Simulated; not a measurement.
# Collinear magnetic orders of NaCoO2

Wanted: the moments of NaCoO2 and the energy of each order that was tried.

Method: PBE; plane-wave spin-polarised DFT, collinear, default PAW files, self-consistent single point.

**1. Set-up**

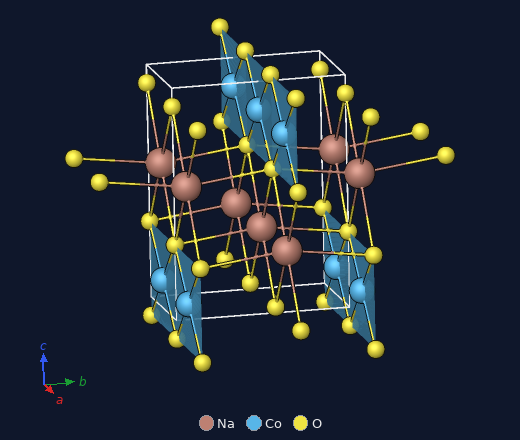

The cell as given, slightly off an axis (sodium pink, cobalt blue, oxygen yellow). 2×1×1 cells are drawn. Some periodic images of atoms are drawn too.

**2. Run 1 (ferro ++)**

The first start has every moment pointing the same way.

The input, input.yaml:

```yaml
crystal:
  lattice:
    - [2.8250553077, 0.0, 0.0]
    - [0.0, 4.7281530144, 0.0]
    - [0.0, 0.0, 6.3343530213]
  atoms:
    - { symbol: Na, position: [0.5, 0.0, 0.62668125] }
    - { symbol: Na, position: [0.0, 0.5, 0.37331875] }
    - { symbol: Co, position: [0.5, 0.0, 0.12207125], spin: 3.0 }
    - { symbol: Co, position: [0.0, 0.5, 0.87792875], spin: 3.0 }
    - { symbol: O, position: [0.5, 0.5, 0.08012025] }
    - { symbol: O, position: [0.0, 0.0, 0.91987975] }
    - { symbol: O, position: [0.5, 0.5, 0.67486175] }
    - { symbol: O, position: [0.0, 0.0, 0.32513825] }
magnetization:
  spin_polarized: true
kpoints:
  mp_grid: { grid: [8, 6, 4] }
hamiltonian:
  xc: pbe
scf:
  occupations: { method: fermi_dirac, width: 0.02 }
  lower_state_search: "off"
checkpoint:
  write: ground.run
  compress: false
  write_wavefunctions: false
  write_every: 100000
```

Command:

```sh
$ dft run input.yaml --threads 4 --pin off --max-ram 8192MiB --backend cpu --events-out ev --progress --plain --runs-dir out
```

Numbers of over 12 decimals in the logs are rounded to 6 here.

The log of the run:

```text
Engine: dft, aarch64-unknown-linux-gnu
Pseudopotentials: kind: paw
Pseudopotential: Na, paw, valence charge 9, recommended cutoff 420 eV (normal), Na.paw
Pseudopotential: Co, paw, valence charge 17, recommended cutoff 420 eV (normal), Co.paw
Pseudopotential: O, paw, valence charge 6, recommended cutoff 420 eV (normal), O.paw
Functional definition: PBE
  parameter kappa = 0.804
  parameter beta = 0.066725
  exchange = pbe_x(kappa = kappa, mu = beta*pi^2/3)
  correlation = pbe_c(beta = beta)
Crystal: 8 atoms, lattice volume = 84.610 Å³
Basis set: ecut = 420 eV, 1643 PW (Γ)
Bands: 50, of which v1, the nominal top of the filled ones, is band 38 counted from 1 (37 counted from 0)
Symmetry: 8 space group operations
Space group: Pmmn (ITA 59), of the structure as read, at distance tolerance 4.4e-5 Å
Magnetic group: BNS 59.405 (UNI 503), of the structure as read, at distance tolerance 4.4e-5 Å
k-points: 60 of 192
Non-local potential: Na, projectors of the file, l = 0: 3, l = 1: 2, l = 2: 1
Non-local potential: Co, projectors of the file, l = 0: 3, l = 1: 2, l = 2: 3, l = 3: 1
Non-local potential: O, projectors of the file, l = 0: 2, l = 1: 2, l = 2: 1
PAW form: soft (Blöchl's): semilocal exchange-correlation on the pseudo side does not see the compensation charge
PAW one-centre angular grid: Na, 110 points (default); XC on 64 Gauss nodes
PAW one-centre angular grid: Co, 590 points (default); XC on 64 Gauss nodes
PAW one-centre angular grid: O, 110 points (default); XC on 64 Gauss nodes
Initial density: superposition of atomic densities (chi_scale 0.1, normalization cell, long waves kept (reshape's long-wave potential 0.27 eV rms))
Starting moments: Σ|m| = 6 μB on 2 of 8 sites
Initial wavefunctions: pseudopotential atomic-orbital guess
Functional: x = pbe(κ = 0.804, μ = 0.219515), c = pbe(β = 0.066725)
SCF iter   1: F=—  HF=-15500.515744 eV  |F-HF|=—  |Δ(HF+E_count)|=         —  Δρ=3.06e-1 (↑1.03e-1 ↓3.06e-1)  dr2=8.37e1  dr2_m=1.77e1  M=0.964 μB ∫|m|=1.965 μB  β_m=0.30  ethr=3.10e-3  ⟨swp⟩=5.8  Hψ=20569  notcnv=0
preconditioner: auto → Kerker (q_TF=auto, 2.680 Å⁻¹)  [metal: Δε(μ)=0.023 eV  Ē_g=16.799 eV  σ=0.020 eV  W_gap=0.26  n_scr=26 (ndim 8)  ℏωp=30.2 eV  f_vac=0.000  D(μ)=5.72/eV (n_scr^D=64)]
spin=Collinear: Kerker preconditioning applied to the charge; magnetization (m = ρ↑ − ρ↓) channel mixes plain (no charge-response kernel on spin).
SCF iter   2: F=—  HF=-15496.941233 eV  |F-HF|=—  |Δ(HF+E_count)|=    3.57e0  Δρ=1.21e-1 (↑8.41e-2 ↓1.21e-1)  dr2=2.41e1  dr2_m=8.74e-1  M=6.898 μB ∫|m|=6.898 μB  β_m=0.30  ethr=3.10e-3  ⟨swp⟩=3.0  Hψ=13608  notcnv=0  defer=753
SCF iter   3: F=—  HF=-15494.162691 eV  |F-HF|=—  |Δ(HF+E_count)|=    2.78e0  Δρ=6.80e-2 (↑6.80e-2 ↓2.78e-2)  dr2=4.14e0  dr2_m=8.29e-1  M=5.305 μB ∫|m|=5.330 μB  β_m=0.30  ethr=3.10e-3  ⟨swp⟩=2.8  Hψ=12763  notcnv=0  defer=526
Mixer restart at iter 3: flushing history
spin-set hold released at iteration 3 (the charge has settled, or the pull on large starting moments outlasts its swing): the magnetisation degrees of freedom join the quasi-Newton model from the next iteration; the mixer history was flushed
SCF iter   4: F=—  HF=-15493.996175 eV  |F-HF|=—  |Δ(HF+E_count)|=   1.67e-1  Δρ=6.24e-2 (↑5.61e-2 ↓6.24e-2)  dr2=1.27e0  dr2_m=2.37e0  M=4.321 μB ∫|m|=4.453 μB  β_m=0.57  ethr=3.10e-3  ⟨swp⟩=2.1  Hψ=8725  notcnv=0  defer=537
SCF iter   5: F=—  HF=-15494.133808 eV  |F-HF|=—  |Δ(HF+E_count)|=   1.38e-1  Δρ=4.50e-2 (↑4.50e-2 ↓3.48e-2)  dr2=7.78e-1  dr2_m=1.10e0  M=4.113 μB ∫|m|=4.274 μB  β_m=0.48  ethr=1.67e-3  ⟨swp⟩=2.4  Hψ=8017  notcnv=0  defer=536
SCF iter   6: F=—  HF=-15494.330410 eV  |F-HF|=—  |Δ(HF+E_count)|=   1.97e-1  Δρ=2.47e-2 (↑1.03e-2 ↓2.47e-2)  dr2=3.70e-1  dr2_m=1.57e-1  M=3.946 μB ∫|m|=4.072 μB  β_m=0.70  ethr=1.02e-3  ⟨swp⟩=2.2  Hψ=7999  notcnv=0  defer=552
SCF iter   7: F=—  HF=-15494.303021 eV  |F-HF|=—  |Δ(HF+E_count)|=   2.74e-2  Δρ=9.50e-3 (↑9.50e-3 ↓7.99e-3)  dr2=3.48e-1  dr2_m=7.75e-3  M=3.835 μB ∫|m|=3.932 μB  β_m=0.62  ethr=4.86e-4  ⟨swp⟩=2.4  Hψ=9093  notcnv=0  defer=566
SCF iter   8: F=—  HF=-15494.266858 eV  |F-HF|=—  |Δ(HF+E_count)|=   3.62e-2  Δρ=3.32e-3 (↑2.55e-3 ↓3.32e-3)  dr2=5.34e-2  dr2_m=3.03e-3  M=3.885 μB ∫|m|=3.976 μB  β_m=0.81  ethr=4.58e-4  ⟨swp⟩=2.0  Hψ=7198  notcnv=0  defer=624
SCF iter   9: F=—  HF=-15494.256944 eV  |F-HF|=—  |Δ(HF+E_count)|=   9.91e-3  Δρ=3.21e-3 (↑3.21e-3 ↓1.71e-3)  dr2=1.58e-2  dr2_m=2.60e-3  M=3.818 μB ∫|m|=3.905 μB  β_m=0.79  ethr=7.02e-5  ⟨swp⟩=2.6  Hψ=8174  notcnv=0  defer=624
[...]
SCF iter  12: F=—  HF=-15494.255477 eV  |F-HF|=—  |Δ(HF+E_count)|=   8.79e-5  Δρ=7.41e-4 (↑3.54e-4 ↓7.41e-4)  dr2=5.28e-4  dr2_m=1.14e-4  M=3.876 μB ∫|m|=3.962 μB  β_m=0.96  ethr=2.42e-6  ⟨swp⟩=1.6  Hψ=5683  notcnv=0  defer=612
SCF iter  13: F=—  HF=-15494.255528 eV  |F-HF|=—  |Δ(HF+E_count)|=   5.14e-5  Δρ=7.54e-4 (↑3.26e-4 ↓7.54e-4)  dr2=6.13e-4  dr2_m=5.70e-5  M=3.875 μB ∫|m|=3.961 μB  β_m=0.80  ethr=6.95e-7  ⟨swp⟩=2.0  Hψ=8833  notcnv=0  defer=612
SCF iter  14: F=—  HF=-15494.255474 eV  |F-HF|=—  |Δ(HF+E_count)|=   5.46e-5  Δρ=2.77e-4 (↑1.42e-4 ↓2.77e-4)  dr2=9.37e-5  dr2_m=6.43e-6  M=3.877 μB ∫|m|=3.963 μB  β_m=0.90  ethr=6.95e-7  ⟨swp⟩=1.0  Hψ=5388  notcnv=0  defer=612
SCF iter  15: F=—  HF=-15494.255477 eV  |F-HF|=—  |Δ(HF+E_count)|=   3.71e-6  Δρ=1.57e-4 (↑7.77e-5 ↓1.57e-4)  dr2=2.98e-5  dr2_m=1.94e-6  M=3.879 μB ∫|m|=3.965 μB  β_m=0.91  ethr=1.23e-7  ⟨swp⟩=1.0  Hψ=5557  notcnv=0  defer=612
SCF iter  16: F=—  HF=-15494.255479 eV  |F-HF|=—  |Δ(HF+E_count)|=   1.82e-6  Δρ=8.70e-5 (↑5.42e-5 ↓8.70e-5)  dr2=8.18e-6  dr2_m=8.12e-7  M=3.881 μB ∫|m|=3.967 μB  β_m=0.83  ethr=3.91e-8  ⟨swp⟩=2.8  Hψ=9839  notcnv=0  defer=612
SCF iter  17: F=—  HF=-15494.255480 eV  |F-HF|=—  |Δ(HF+E_count)|=   5.32e-7  Δρ=5.25e-5 (↑2.72e-5 ↓5.25e-5)  dr2=3.14e-6  dr2_m=4.17e-7  M=3.881 μB ∫|m|=3.967 μB  β_m=0.86  ethr=1.08e-8  ⟨swp⟩=2.1  Hψ=7713  notcnv=0  defer=612
SCF iter  18: F=—  HF=-15494.255483 eV  |F-HF|=—  |Δ(HF+E_count)|=   3.44e-6  Δρ=4.07e-5 (↑1.73e-5 ↓4.07e-5)  dr2=1.29e-6  dr2_m=2.42e-7  M=3.882 μB ∫|m|=3.968 μB  β_m=0.73  ethr=4.13e-9  ⟨swp⟩=2.2  Hψ=9879  notcnv=0  defer=612
SCF iter  19: F=—  HF=-15494.255484 eV  |F-HF|=—  |Δ(HF+E_count)|=   9.64e-7  Δρ=4.53e-5 (↑1.48e-5 ↓4.53e-5)  dr2=1.90e-6  dr2_m=2.53e-7  M=3.882 μB ∫|m|=3.968 μB  β_m=0.78  ethr=1.70e-9  ⟨swp⟩=2.0  Hψ=9809  notcnv=0  defer=612
SCF iter  20: F=—  HF=-15494.255484 eV  |F-HF|=—  |Δ(HF+E_count)|=   1.51e-7  Δρ=1.68e-5 (↑4.74e-6 ↓1.68e-5)  dr2=2.42e-7  dr2_m=5.10e-8  M=3.883 μB ∫|m|=3.969 μB  β_m=0.77  ethr=1.70e-9  ⟨swp⟩=2.1  Hψ=6728  notcnv=0  defer=612
SCF iter  21: F=-15494.255484 eV  HF=-15494.255484 eV  |F-HF|=8.28e-9  |Δ(HF+E_count)|=   7.33e-8  Δρ=5.54e-6 (↑2.60e-6 ↓5.54e-6)  dr2=2.82e-8  dr2_m=2.78e-9  M=3.883 μB ∫|m|=3.969 μB  ethr=1.32e-10  ⟨swp⟩=3.0  Hψ=13352  notcnv=0
SCF 1 converged in 21 iterations: F = -15494.255484 eV  dr2 = 2.82e-8
  greatest PAW one-centre occupation: 1.002 electrons in one spin orbital (limit 2), on the Co atom at site 3 (counted from 0), in its partial waves of l = 1
SCF converged after 21 iterations
Magnetization: 3.8828 μB (39.9414 up, 36.0586 down)
Absolute magnetization: 3.9730 μB (∫|ρ↑−ρ↓|, with the PAW one-centre terms)
Spin contamination: 0.0295 ħ² per cell (⟨S²⟩ above its minimum at these occupations)
Per-site moments (μB) at R_I (Å): [(0.00087101, 0.962506), (0.00087101, 0.962506), (1.488411, 0.786520), (1.488411, 0.786520), (0.175780, 0.786520), (0.175780, 0.786520), (0.100103, 0.788058), (0.100103, 0.788058)]
Free energy (F): -15494.255484 eV
Harris-Foulkes:  -15494.255484 eV  (|F-HF|=8.28e-9)
Internal energy: -15494.248595 eV  (E = F + TS)
E sigma→0 (E₀):  -15494.252040 eV
Entropy (-TS):   -0.006890 eV (-0.861 meV/atom)
Fermi energy:    9.010736 eV
--- Per-component energies (eV) ---
  E_band       = -1134.387986
  E_kinetic    = 1833.411659
  E_local      = -11302.827905  (includes V_loc(G=0)·N_el)
  E_nonlocal   = 1334.045332
  E_hartree    = 4534.522630
  E_xc         = -687.651246
  E_vxc        = -882.483068  (∫ρ·V_xc dr)
  E_paw        = -4182.136870  (= ΣΔE_a)
  E_vpaw       = -1185.601237  (= ΣTr[D̂ρ^β])
  E_aug_tail   = 0.009812  (compensation charges beyond the density's cutoff)
  E_ewald      = -7023.622006
  E_smearing   = -0.006890  (= −TS)
  E_closure    = 0.000000  (closes the sum)
  Σ components = -15494.255484   (vs F -15494.255484, Δ=0.00e0)
```

Wall time 13 s (4 threads of Arm Neoverse V1, shared host); peak memory 0.68 GiB.

Site moment by atom:

```csv
atom,site moment (μB)
Na1,0.00
Na2,0.00
Co3,1.49
Co4,1.49
O5,0.18
O6,0.18
O7,0.10
O8,0.10
```

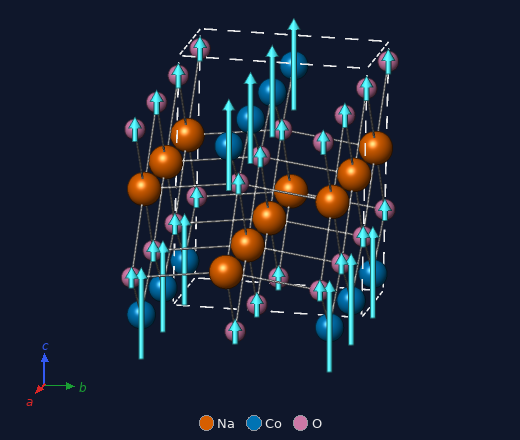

Site moment as arrows, the longest 1.49 μB. Up and down stand for the sign. Arrows give size and sign along the axis of quantisation, drawn up and down the page. Each arrow also spans its atom, so small moments look longer than they are. 3×1×1 cells are drawn. Some periodic images of atoms are drawn too.

The run ends ferromagnetic, with moments up to 1.49 μB.

**3. Start 2: antiferro q=(1/2,0,1/2) +−+−**

Wavevectors q are in fractions of the reciprocal vectors of the first cell as typed.

Now an order with opposed moments, at the same cutoff and smearing.

The cell is doubled to 16 atoms to hold this order.

The input, input.yaml:

```yaml
crystal:
  lattice:
    - [5.6501106154, 0.0, 0.0]
    - [0.0, 4.7281530144, 0.0]
    - [2.8250553077, 0.0, 6.3343530213]
  atoms:
    - { symbol: Na, position: [0.936659375, 0.0, 0.62668125] }
    - { symbol: Na, position: [0.436659375, 0.0, 0.62668125] }
    - { symbol: Na, position: [0.813340625, 0.5, 0.37331875] }
    - { symbol: Na, position: [0.313340625, 0.5, 0.37331875] }
    - { symbol: Co, position: [0.188964375, 0.0, 0.12207125], spin: 3.0 }
    - { symbol: Co, position: [0.688964375, 0.0, 0.12207125], spin: -3.0 }
    - { symbol: Co, position: [0.561035625, 0.5, 0.87792875], spin: 3.0 }
    - { symbol: Co, position: [0.061035625, 0.5, 0.87792875], spin: -3.0 }
    - { symbol: O, position: [0.209939875, 0.5, 0.08012025] }
    - { symbol: O, position: [0.709939875, 0.5, 0.08012025] }
    - { symbol: O, position: [0.540060125, 0.0, 0.91987975] }
    - { symbol: O, position: [0.040060125, 0.0, 0.91987975] }
    - { symbol: O, position: [0.912569125, 0.5, 0.67486175] }
    - { symbol: O, position: [0.412569125, 0.5, 0.67486175] }
    - { symbol: O, position: [0.837430875, 0.0, 0.32513825] }
    - { symbol: O, position: [0.337430875, 0.0, 0.32513825] }
magnetization:
  spin_polarized: true
kpoints:
  mp_grid: { grid: [5, 5, 4] }
hamiltonian:
  xc: pbe
scf:
  occupations: { method: fermi_dirac, width: 0.02 }
  lower_state_search: "off"
checkpoint:
  write: ground.run
  compress: false
  write_wavefunctions: false
  write_every: 100000
```

The log of the run:

```text
[...]
Crystal: 16 atoms, lattice volume = 169.220 Å³
Basis set: ecut = 420 eV, 3307 PW (Γ)
Bands: 99, of which v1, the nominal top of the filled ones, is band 76 counted from 1 (75 counted from 0)
Symmetry: 4 space group operations
[...]
k-points: 33 of 100
[...]
Starting moments: Σ|m| = 12 μB on 4 of 16 sites
Starting magnetic order: antiferromagnet; a translation exchanges its spin sublattices: spin-degenerate at every k-point
[...]
SCF iter   1: F=—  HF=-31001.227344 eV  |F-HF|=—  |Δ(HF+E_count)|=         —  Δρ=2.23e-1 (↑2.23e-1 ↓2.23e-1)  dr2=1.63e2  dr2_m=3.28e1  M=0.000 μB ∫|m|=3.928 μB  β_m=0.30  ethr=3.10e-3  ⟨swp⟩=5.8  Hψ=11109  notcnv=0  defer=41
[...]
SCF iter  21: F=-30988.465477 eV  HF=-30988.465477 eV  |F-HF|=6.85e-8  |Δ(HF+E_count)|=   1.59e-8  Δρ=4.68e-6 (↑4.68e-6 ↓4.68e-6)  dr2=9.50e-8  dr2_m=8.19e-9  M=0.000 μB ∫|m|=5.473 μB  ethr=6.58e-11  ⟨swp⟩=2.0  Hψ=5914  notcnv=0
SCF 1 converged in 21 iterations: F = -30988.465477 eV  dr2 = 9.50e-8
[...]
SCF converged after 21 iterations
Magnetization: 0.0000 μB (76.0000 up, 76.0000 down)
Absolute magnetization: 5.4843 μB (∫|ρ↑−ρ↓|, with the PAW one-centre terms)
[...]
Per-site moments (μB) at R_I (Å): [(-0.000388856, 0.962506), (0.000388856, 0.962506), (-0.000388856, 0.962506), (0.000388856, 0.962506), (1.078579, 0.786520), (-1.078579, 0.786520), (1.078579, 0.786520), (-1.078579, 0.786520), (-0.016914, 0.786520), (0.016914, 0.786520), (-0.016914, 0.786520), (0.016914, 0.786520), (-0.081719, 0.788058), (0.081719, 0.788058), (-0.081719, 0.788058), (0.081719, 0.788058)]
Free energy (F): -30988.465477 eV
[...]
Internal energy: -30988.442598 eV  (E = F + TS)
E sigma→0 (E₀):  -30988.454038 eV
Entropy (-TS):   -0.022879 eV (-1.430 meV/atom)
Fermi energy:    8.935901 eV
[...]
```

Run time: 18 s. Hardware: 4 threads; peak memory 1.1 GiB.

Site moment by atom:

```
atom  site moment (μB)
 Na1              0.00
 Na2              0.00
 Na3              0.00
 Na4              0.00
 Co5              1.08
 Co6             -1.08
 Co7              1.08
 Co8             -1.08
  O9             -0.02
 O10              0.02
 O11             -0.02
 O12              0.02
 O13             -0.08
 O14              0.08
 O15             -0.08
 O16              0.08
```

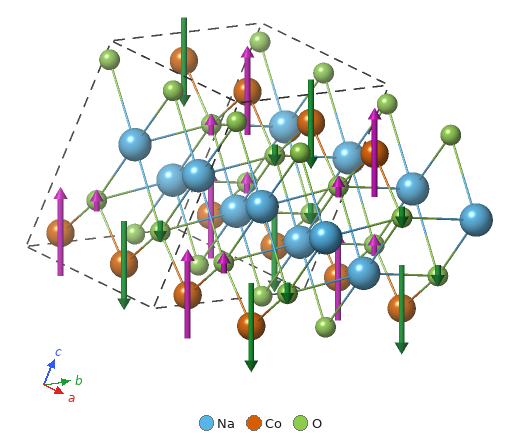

Site moment as arrows, the longest 1.08 μB. Up and down stand for the sign. Arrows give size and sign along the axis of quantisation, drawn up and down the page. Each arrow also spans its atom, so small moments look longer than they are. The two directions have two colours. 2×1×1 cells are drawn. Some periodic images of atoms are drawn too.

The run ends antiferromagnetic, with moments up to 1.08 μB, 2.84 meV an atom above the first run in free energy.

**4. Start 3: antiferro +−**

A self-consistent run from these starting moments shows which magnetic state they lead to.

input.yaml, the sections that differ from step 3:

```yaml
crystal:
  lattice:
    - [2.8250553077, 0.0, 0.0]
    - [0.0, 4.7281530144, 0.0]
    - [0.0, 0.0, 6.3343530213]
  atoms:
    - { symbol: Na, position: [0.5, 0.0, 0.62668125] }
    - { symbol: Na, position: [0.0, 0.5, 0.37331875] }
    - { symbol: Co, position: [0.5, 0.0, 0.12207125], spin: 3.0 }
    - { symbol: Co, position: [0.0, 0.5, 0.87792875], spin: -3.0 }
    - { symbol: O, position: [0.5, 0.5, 0.08012025] }
    - { symbol: O, position: [0.0, 0.0, 0.91987975] }
    - { symbol: O, position: [0.5, 0.5, 0.67486175] }
    - { symbol: O, position: [0.0, 0.0, 0.32513825] }
kpoints:
  mp_grid: { grid: [8, 6, 4] }
# magnetization, hamiltonian, scf, checkpoint: as in step 3
```

The log of the run:

```text
[...]
Crystal: 8 atoms, lattice volume = 84.610 Å³
Basis set: ecut = 420 eV, 1643 PW (Γ)
Bands: 50, of which v1, the nominal top of the filled ones, is band 38 counted from 1 (37 counted from 0)
Symmetry: 4 space group operations
[...]
k-points: 60 of 192 (time reversal used)
[...]
Starting moments: Σ|m| = 6 μB on 2 of 8 sites
[...]
Per-site moments (μB) at R_I (Å): [(-0.000976083, 0.962506), (0.000976077, 0.962506), (1.294566, 0.786520), (-1.294566, 0.786520), (0.012659, 0.786520), (-0.012656, 0.786520), (-0.080042, 0.788058), (0.080045, 0.788058)]
Free energy (F): -15494.410557 eV
[...]
Internal energy: -15494.403451 eV  (E = F + TS)
E sigma→0 (E₀):  -15494.407004 eV
Entropy (-TS):   -0.007106 eV (-0.888 meV/atom)
Fermi energy:    9.020915 eV
[...]
[key lines of the parts left out:]
SCF converged after 30 iterations
Magnetization: 0.0000 μB (38.0000 up, 38.0000 down)
```

It took 31 s on 4 threads; peak memory 0.66 GiB.

Site moment by atom:

```csv
atom,site moment (μB)
Na1,0.00
Na2,0.00
Co3,1.29
Co4,-1.29
O5,0.01
O6,-0.01
O7,-0.08
O8,0.08
```

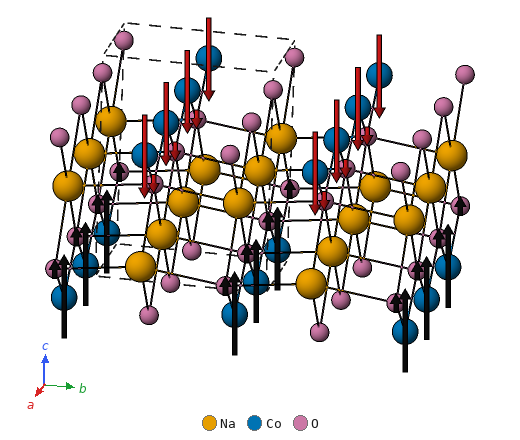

Site moment as arrows, the longest 1.29 μB. Up and down stand for the sign. Arrows give size and sign along the axis of quantisation, drawn up and down the page. Each arrow also spans its atom, so small moments look longer than they are. The two directions have two colours. 3×2×1 cells are drawn. Some periodic images of atoms are drawn too.

The run ends antiferromagnetic, with moments up to 1.29 μB, 19.4 meV an atom below the first run in free energy.

(Continued in part 2 of 2.)

[Logs and program files are shortened in this print: banners, set-up blocks, solver, clock and traceback lines can be left out without a mark of their own.]

[Logs are printed without paths, hosts, clocks, repeated set-up lines and the standing remarks that a program may print on its own settings, such as how far it seeks lower states.]

[Hosts, paths, dates, database ids (printed as entryN), source tags and the programs' standing remarks are cut or masked in the printed files.]

[Where a cell is said to come from a database of computed structures, the database is the Materials Project.]
